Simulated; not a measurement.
# RbCl: band edges and thermopower

RbCl in the cubic space group Fm3̄m, with a = 6.548 Å. Bands from Quantum ESPRESSO (PBEsol and spin–orbit coupling, 14 × 14 × 14 k-points) were interpolated to a fine mesh. The curves assume rigid bands and one relaxation time τ for all carriers.

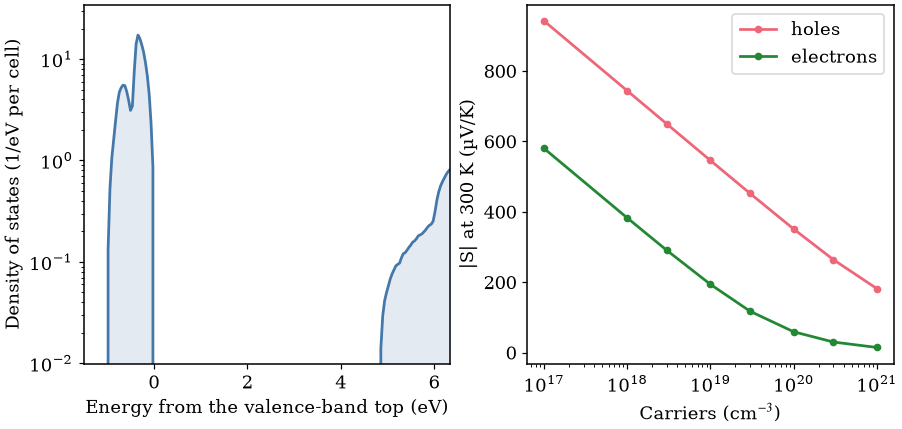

The computed gap is 4.84 eV; gaps from PBEsol are as a rule too small. Within 0.3 eV of the edges of the gap the cell has 2.3 states below and 0.016 above, both spins counted. Where an edge holds more states, the same number of carriers leaves the Fermi level further out of the band, so |S| is larger for holes: 351 against 59 µV/K for electrons at 10²⁰ cm⁻³. A crystal with so wide a gap can hardly be doped like this; the curves show what its bands alone would give.

Measured cost of this study's runs, whether or not they are used above (RbCl, 2 atoms, cutoff 58 Ry), on shared hosts:

| program | run | level | k-mesh | dense mesh | hardware | runs | wall time |
| --- | --- | --- | --- | --- | --- | --- | --- |
| Quantum ESPRESSO's pw.x | SCF | PBEsol | 6×6×6 | – | 4 MPI ranks of Intel Xeon 6975P-C (Granite Rapids) | 8 | 4.1 to 7.1 s each |
| Quantum ESPRESSO's pw.x | states at fixed density | PBEsol | 18×18×18 | 18×18×18 | 4 MPI ranks of Intel Xeon 6975P-C (Granite Rapids) | 1 | 35 s |
| Quantum ESPRESSO's pw.x | bands at fixed density | PBEsol | – | – | 4 MPI ranks of Intel Xeon 6975P-C (Granite Rapids) | 7 | 1.7 to 20 s each |
| Quantum ESPRESSO's ph.x | phonons by linear response | PBEsol | 6×6×6 | – | 4 MPI ranks of Intel Xeon 6975P-C (Granite Rapids) | 1 | 53 s |
| Quantum ESPRESSO's dynmat.x | zone-centre modes, IR and Raman | PBEsol | 6×6×6 | – | 1 thread of Intel Xeon 6975P-C (Granite Rapids) | 2 | 0.72 to 0.79 s each |
| Quantum ESPRESSO's pw.x | SCF | PBEsol, spin-orbit | 6×6×6 | – | 4 MPI ranks of Intel Xeon 6975P-C (Granite Rapids) | 1 | 15 s |
| Quantum ESPRESSO's pw.x | states at fixed density | PBEsol, spin-orbit | 14×14×14 | 14×14×14 | 4 MPI ranks of Intel Xeon 6975P-C (Granite Rapids) | 1 | 68 s |
| Quantum ESPRESSO's pw.x | bands at fixed density | PBEsol, spin-orbit | – | – | 4 MPI ranks of Intel Xeon 6975P-C (Granite Rapids) | 1 | 81 s |

Each time is that of one step. Some steps read the files of earlier runs, which need not all be listed here.

[This study's Quantum ESPRESSO runs used version 7.5.]
